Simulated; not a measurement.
## LaSbTe (P4/nmm): electron–phonon coupling and resistivity

How good a conductor is LaSbTe (P4/nmm) when only phonons scatter, and how much computing does the answer need?

Calculated with an electronic-structure code; DFT PBEsol, scalar-relativistic, plane waves, PAW.

### 1. The starting structure

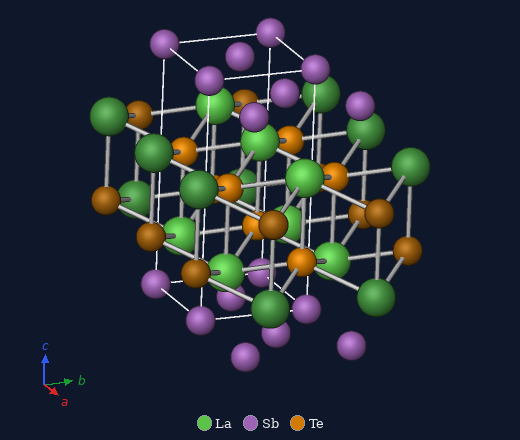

Start, viewed slightly off an axis; lanthanum green, antimony purple, tellurium orange. 2×1×1 cells are drawn. Some periodic images of atoms are drawn too.

### 2. A first look on a coarse mesh

One cheap point first: pressure, gap and cost.

input.yaml reads:

```yaml
crystal:
  lattice:
    - [4.40986852, 0.0, 0.0]
    - [0.0, 4.40986852, 0.0]
    - [0.0, 0.0, 9.73997718]
  atoms:
    - { symbol: La, position: [0.0, 0.5, 0.72232082] }
    - { symbol: La, position: [0.5, 0.0, 0.27767918] }
    - { symbol: Sb, position: [0.0, 0.0, 0.0] }
    - { symbol: Sb, position: [0.5, 0.5, 0.0] }
    - { symbol: Te, position: [0.0, 0.5, 0.37253338] }
    - { symbol: Te, position: [0.5, 0.0, 0.62746662] }
kpoints:
  mp_grid: { grid: [4, 4, 2] }
hamiltonian:
  xc: pbesol
scf:
  occupations: { method: gaussian, width: 0.1 }
output:
  forces: true
  stress: true
  eigenvalues: true
```

Run with:

```bash
dft run input.yaml --threads 16 --pin off --max-ram 61440MiB --backend cuda --events-out ev --progress --plain --runs-dir out
```

Numbers of over 12 decimals in the logs are rounded to 6 here.

The program printed:

```text
[the first part of the log is left out]
  E_band       = -871.242674
  E_kinetic    = 1158.900484
  E_local      = -6328.163699  (includes V_loc(G=0)·N_el)
  E_nonlocal   = 309.663463
  E_hartree    = 3284.937045
  E_xc         = -798.771558
  E_vxc        = -696.734160  (∫ρ·V_xc dr)
  E_paw        = -28829.920883  (= ΣΔE_a)
  E_vpaw       = -1884.774274  (= ΣTr[D̂ρ^β])
  E_aug_tail   = -0.000374  (compensation charges beyond the density's cutoff)
  E_ewald      = -7747.831849
  E_core_change = 1.752363  (= ΣΔE_core)
  E_smearing   = -0.013958  (= −TS)
  E_closure    = 0.000000  (closes the sum)
  Σ components = -38949.448967   (vs F -38949.448967, Δ=0.00e0)
--- Forces (eV/Å), atoms counted from 1 ---
  atom   1  La     0.00000000     0.00000000     0.14700818
  atom   2  La     0.00000000     0.00000000    -0.14700818
  atom   3  Sb     0.00000000     0.00000000     0.00000000
  atom   4  Sb     0.00000000     0.00000000     0.00000000
  atom   5  Te     0.00000000     0.00000000    -0.00482704
  atom   6  Te     0.00000000     0.00000000     0.00482704
  max |Σ_I F_I| component: 8.67e-19 eV/Å
--- Stress (GPa, compression-positive) ---
       -2.609640       0.000000       0.000000
        0.000000      -2.609640       0.000000
        0.000000       0.000000      -3.371306
  P = ⅓ Tr σ = -2.8635 GPa (-28.635 kbar)
--- Band table (eV; the first three rows and the last of 12) ---
  k-point 0: bands = ["-25.6978", "-25.6958", "-25.6895", "-25.6873", "-25.6848", "-25.6848", "-25.6835", "-25.6824", "-25.6822", "-25.6822", "-22.2983", "-22.2947", "-18.4492", "-18.3786", "-18.2820", "-18.2230", "-18.2230", "-18.2118", "-18.2044", "-18.1786", "-18.1786", "-18.1165", "-6.1686", "-6.0259", "-5.9439", "-5.9439", "-5.9303", "-5.9303", "-1.0092", "-0.1708", "-0.0237", "4.3413", "6.8487", "7.1332", "7.5048", "7.5048", "8.5266", "8.5266", "9.5052", "9.6712", "9.6712", "10.1914", "10.4627", "11.9126", "11.9828", "12.1972", "12.2345", "12.2345", "12.2662", "12.2662", "12.2946"]
  k-point 1: bands = ["-25.6978", "-25.6958", "-25.6896", "-25.6873", "-25.6848", "-25.6848", "-25.6835", "-25.6824", "-25.6822", "-25.6822", "-22.2980", "-22.2951", "-18.4492", "-18.3786", "-18.2820", "-18.2230", "-18.2230", "-18.2118", "-18.2044", "-18.1786", "-18.1786", "-18.1165", "-6.1194", "-6.0790", "-5.9406", "-5.9406", "-5.9336", "-5.9336", "-0.7150", "-0.6327", "0.1236", "4.3418", "6.6055", "7.5193", "7.5193", "8.0974", "8.4907", "8.4907", "8.9714", "9.3851", "9.6897", "9.6897", "10.8489", "11.6816", "12.1037", "12.2269", "12.2269", "12.2497", "12.2497", "12.2957", "12.3631"]
  k-point 2: bands = ["-25.6978", "-25.6964", "-25.6889", "-25.6872", "-25.6847", "-25.6843", "-25.6829", "-25.6829", "-25.6824", "-25.6820", "-22.2926", "-22.2901", "-18.4156", "-18.3633", "-18.2949", "-18.2478", "-18.2168", "-18.2165", "-18.1910", "-18.1854", "-18.1851", "-18.1288", "-6.1409", "-6.0965", "-6.0706", "-6.0208", "-5.9228", "-5.9133", "-0.5387", "0.0843", "0.1763", "2.9503", "6.4978", "7.4318", "8.0318", "8.1445", "8.2698", "8.2728", "8.5398", "8.8694", "9.7265", "10.0999", "11.5659", "11.6108", "11.7226", "11.9726", "12.0709", "12.2888", "12.3262", "12.3290", "12.3518"]
  k-point 11: bands = ["-25.6994", "-25.6994", "-25.6872", "-25.6872", "-25.6854", "-25.6854", "-25.6821", "-25.6821", "-25.6812", "-25.6812", "-22.2738", "-22.2738", "-18.3568", "-18.3568", "-18.3252", "-18.3252", "-18.2280", "-18.2280", "-18.1745", "-18.1745", "-18.1356", "-18.1356", "-6.1311", "-6.1311", "-6.1223", "-6.1223", "-6.0062", "-6.0062", "-0.0775", "-0.0775", "1.7346", "1.7346", "5.5588", "5.5588", "7.0619", "7.0619", "8.4992", "8.4992", "8.7716", "8.7716", "8.8529", "8.8529", "12.1171", "12.1171", "12.1755", "12.1755", "12.2924", "12.2924", "12.3679", "12.3679", "12.4152"]
```

Wall time 1.6 s (1 × NVIDIA GB200 with 16 threads of Arm Neoverse V2, shared host); peak memory 1.2 GiB.

Numbers from this step:

```yaml
pressure: -2.864 GPa
volume_per_atom: 31.57 Å³/atom
metallic_on_mesh: yes
gap_on_the_k_mesh: 0 eV
```

The start is at -2.9 GPa on this mesh and has no gap.

### 3. Relaxing cell and atoms

Lattice constant and positions set the bands and the force constants, so the cell is relaxed first.

input.yaml: that of step 2 with these lines changed.

```diff
@@ -13,3 +13,3 @@
 kpoints:
-  mp_grid: { grid: [4, 4, 2] }
+  mp_grid: { grid: [6, 6, 4] }
 hamiltonian:
@@ -22 +22,6 @@
   eigenvalues: true
+relax:
+  adjacent_minimum: "off"
+  f_tol: 0.005
+  max_steps: 80
+  cell: { stress_tol: 0.05 }
```

The program printed:

```text
[...]
Crystal: 6 atoms, lattice volume = 189.413 Å³
Basis set: ecut = 420 eV, 3729 PW (Γ), exchange–correlation on 60×60×144 points (8 copies of the dense FFT grid, shifted against one another)
Bands: 51, of which v1, the nominal top of the filled ones, is band 42 counted from 1 (41 counted from 0)
Symmetry: 16 space group operations
[...]
k-points: 30 of 144
[...]
SCF iter   1: F=—  HF=-38949.489698 eV  |F-HF|=—  |Δ(HF+E_count)|=         —  Δρ=4.12e-3  dr2=8.83e-2  ethr=1.77e-3  ⟨swp⟩=7.0  Hψ=6072  notcnv=0
[...]
SCF iter   2: F=—  HF=-38949.480566 eV  |F-HF|=—  |Δ(HF+E_count)|=   9.13e-3  Δρ=2.55e-3  dr2=4.95e-2  ethr=1.05e-4  ⟨swp⟩=2.2  Hψ=2145  notcnv=0
[...]
SCF iter   8: F=-38949.474825 eV  HF=-38949.474826 eV  |F-HF|=2.50e-8  |Δ(HF+E_count)|=   1.27e-8  Δρ=5.43e-6  dr2=6.35e-8  ethr=1.19e-10  ⟨swp⟩=10.8  Hψ=10835  notcnv=0
SCF 1 converged in 8 iterations: F = -38949.474825 eV  dr2 = 6.35e-8
[...]
relax step   1: F+E_penalty+E_count = -38949.47482549 eV  Δ(F+E_penalty+E_count) = +0.000e0 eV  max|allowed force component| = 1.007e-2 eV/Å  Δτ_max = 0.0000 Å  P = -2.738 GPa  Ω = 189.413 Å³  (8 SCF iters, dr2 threshold 1.00e-7 eV, accepted)
[...]
Crystal: 6 atoms, lattice volume = 174.359 Å³
Basis set: ecut = 420 eV, 3399 PW (Γ), exchange–correlation on 60×60×144 points (8 copies of the dense FFT grid, shifted against one another)
[...]
iter 1 solved again at ethr=1.70e-4 eV; its pass at ethr=3.10e-3 eV (dr2=1.43e-1 eV) is discarded
SCF iter   1: F=—  HF=-38949.564818 eV  |F-HF|=—  |Δ(HF+E_count)|=         —  Δρ=4.77e-3  dr2=1.57e-1  ethr=1.70e-4  ⟨swp⟩=2.0  Hψ=8666  notcnv=0
[...]
SCF 2 converged in 6 iterations: F = -38949.520298 eV  dr2 = 4.12e-7
[...]
SCF 3 converged in 6 iterations: F = -38949.561270 eV  dr2 = 1.58e-7
[...]
SCF 4 converged in 5 iterations: F = -38949.561811 eV  dr2 = 2.42e-8
[...]
SCF 5 converged in 5 iterations: F = -38949.561871 eV  dr2 = 2.55e-9
[...]
SCF 6 converged in 5 iterations: F = -38949.560617 eV  dr2 = 3.20e-11
[...]
SCF converged after 5 iterations
Free energy (F): -38949.560617 eV
[...]
Internal energy: -38949.556302 eV  (E = F + TS)
E sigma→0 (E₀):  -38949.558460 eV
Entropy (-TS):   -0.004314 eV (-0.719 meV/atom)
Fermi energy:    10.976494 eV
[...]
--- Forces (eV/Å), atoms counted from 1 ---
  atom   1  La     0.00000000     0.00000000    -0.00053291
  atom   2  La     0.00000000     0.00000000     0.00053291
  atom   3  Sb     0.00000000     0.00000000     0.00000000
  atom   4  Sb     0.00000000     0.00000000    -0.00000000
  atom   5  Te     0.00000000     0.00000000     0.00052772
  atom   6  Te     0.00000000     0.00000000    -0.00052772
  max |Σ_I F_I| component: 1.73e-18 eV/Å
--- Stress (GPa, compression-positive) ---
        0.010840       0.000000       0.000000
        0.000000       0.010840       0.000000
        0.000000       0.000000       0.001235
  P = ⅓ Tr σ = 0.0076 GPa (0.076 kbar)
--- Band table (eV; the first three rows and the last of 30) ---
  k-point 0: bands = [... 38 lower, 10.0865, 10.4528, 10.4528, 11.0732, 11.1597, 12.6255, 12.8537, 13.0374, ... 5 higher]
  k-point 1: bands = [... 38 lower, 10.0145, 10.4654, 10.4654, 10.4965, 11.3626, 12.6906, 12.7466, 13.0426, ... 5 higher]
  k-point 2: bands = [... 38 lower, 9.7422, 9.9551, 10.4778, 10.4778, 11.6076, 12.4761, 12.9312, 13.0412, ... 5 higher]
  k-point 29: bands = [... 38 lower, 9.3916, 9.3916, 9.6595, 9.6595, 12.9748, 12.9748, 13.0674, 13.0674, ... 5 higher]
--- Relaxed structure (5 steps of the walk, 5 accepted, 1 SCFs on fresh bases) ---
  F+E_penalty+E_count = -38949.56061664 eV   max|allowed force component| = 5.329e-4 eV/Å   (the final SCF, on the basis selected at the relaxed cell)
  cell:  # Å, volume = 180.0570 Å³
    - [4.357954, 0.0, 0.0]
    - [0, 4.357954, 0.0]
    - [0.0, 0.0, 9.480794]
  atoms:
    - { symbol: La, position: [0, 0.5, 0.722320] }
    - { symbol: La, position: [0.5, 0, 0.277680] }
    - { symbol: Sb, position: [0, 0, 0] }
    - { symbol: Sb, position: [0.5, 0.5, 0] }
    - { symbol: Te, position: [0, 0.5, 0.371737] }
    - { symbol: Te, position: [0.5, 0, 0.628263] }
```

Wall time 6 s (1 × NVIDIA GB200 with 16 threads); peak memory 1.2 GiB; 12 s of CPU time.

Step by step:

| step | energy less that of the first step (eV) | largest force component (eV/Å) | pressure (GPa) | volume (Å³) |
| --- | --- | --- | --- | --- |
| 1 | 0.0000 | 0.0101 | -2.74 | 189.41 |
| 2 | -0.0455 | 0.1428 | 2.22 | 174.36 |
| 3 | -0.0864 | 0.0162 | -0.15 | 180.59 |
| 4 | -0.0870 | 0.0089 | -0.01 | 180.14 |
| 5 | -0.0870 | 0.0005 | 0.01 | 180.06 |
| 6 | -0.0858 | 0.0005 | 0.01 | 180.06 |

The log counts 1 steps on a newly chosen plane-wave basis, not all of them marked here; energy and pressure can jump at such steps.

The run keeps the 16 symmetry operations that it works with, so distortions that break them were not tested.

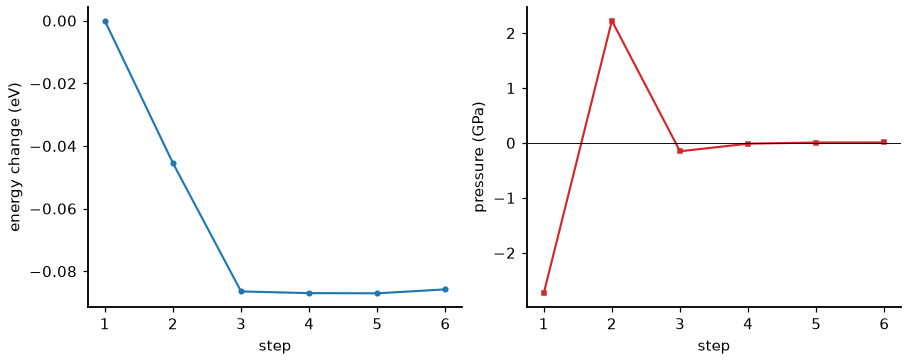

Energy and pressure along the relaxation.

| conventional cell, symmetrised | before | after | change |
| --- | --- | --- | --- |
| a (Å) | 4.410 | 4.358 | -1.2 % |
| b (Å) | 4.410 | 4.358 | -1.2 % |
| c (Å) | 9.740 | 9.481 | -2.7 % |
| volume (Å³/atom) | 31.57 | 30.01 | -4.9 % |

Final coordinates:

```xyz
6
Lattice="4.3580 0.0000 0.0000 0.0000 4.3580 0.0000 0.0000 0.0000 9.4808" Properties=species:S:1:pos:R:3 pbc="T T T"
La    0.0000    2.1790    6.8482
La    2.1790    0.0000    2.6326
Sb    0.0000    0.0000    0.0000
Sb    2.1790    2.1790    0.0000
Te    0.0000    2.1790    3.5244
Te    2.1790    0.0000    5.9564
```

This step gave:

```
pressure        : 0.007638 GPa
volume per atom : 30.01 Å³/atom
```

The largest force is now 5.3e-4 eV/Å and the largest stress component 0.011 GPa.

### 4. Tight relaxation

Phonons are second derivatives about the minimum, so the remaining forces must be small: the thresholds are tightened.

input.yaml reads:

```yaml
crystal:
  lattice:
    - [4.3579536557, 0.0, 0.0]
    - [0.0, 4.3579536557, 0.0]
    - [0.0, 0.0, 9.4807941289]
  atoms:
    - { symbol: La, position: [0.0, 0.5, 0.722319822] }
    - { symbol: La, position: [0.5, 0.0, 0.277680178] }
    - { symbol: Sb, position: [0.0, 0.0, 0.0] }
    - { symbol: Sb, position: [0.5, 0.5, 0.0] }
    - { symbol: Te, position: [0.0, 0.5, 0.3717367569] }
    - { symbol: Te, position: [0.5, 0.0, 0.6282632431] }
kpoints:
  mp_grid: { grid: [6, 6, 3] }
hamiltonian:
  xc: pbesol
scf:
  occupations: { method: methfessel_paxton, width: 0.2 }
output:
  forces: true
  stress: true
  eigenvalues: true
relax:
  adjacent_minimum: "off"
  f_tol: 0.001
  max_steps: 60
  cell: { stress_tol: 0.01 }
```

The program printed:

```text
[the first part of the log is left out]
  E_closure    = -0.000000  (closes the sum)
  Σ components = -38949.561753   (vs F -38949.561753, Δ=0.00e0)
--- Forces (eV/Å), atoms counted from 1 ---
  atom   1  La     0.00000000     0.00000000    -0.00039110
  atom   2  La     0.00000000     0.00000000     0.00039110
  atom   3  Sb     0.00000000     0.00000000     0.00000000
  atom   4  Sb     0.00000000     0.00000000    -0.00000000
  atom   5  Te     0.00000000     0.00000000     0.00084104
[...]
P = ⅓ Tr σ = -0.0009 GPa (-0.009 kbar)
--- Band table (eV; the first three rows and the last of 20) ---
[...]
--- Relaxed structure (3 steps of the walk, 3 accepted, 1 SCFs on fresh bases) ---
[...]
cell:  # Å, volume = 180.0396 Å³
    - [4.359523, 0, 0.0]
    - [0, 4.359523, 0.0]
    - [0.0, 0.0, 9.473055]
  atoms:
    - { symbol: La, position: [0, 0.5, 0.722403] }
    - { symbol: La, position: [0.5, 0, 0.277597] }
    - { symbol: Sb, position: [0, 0, 0] }
    - { symbol: Sb, position: [0.5, 0.5, 0] }
    - { symbol: Te, position: [0, 0.5, 0.371547] }
    - { symbol: Te, position: [0.5, 0, 0.628453] }
```

It took 3.8 s on 1 × NVIDIA GB200 with 16 threads; peak memory 1.2 GiB.

Little changed from the start: no atom moved by 0.005 Å and no cell edge by 0.1 %.

Numbers from this step:

- pressure: -8.99e-4 GPa

The largest force is now 8.4e-4 eV/Å and the largest stress component 0.0047 GPa, small enough for phonons.

[end of part 1 of 3]

[Logs are printed without paths, hosts, clocks, repeated set-up lines and the standing remarks that a program may print on its own settings, such as how far it seeks lower states.]

[Hosts, paths, dates, database ids (printed as entryN), source tags and the programs' standing remarks are cut or masked in the printed files.]
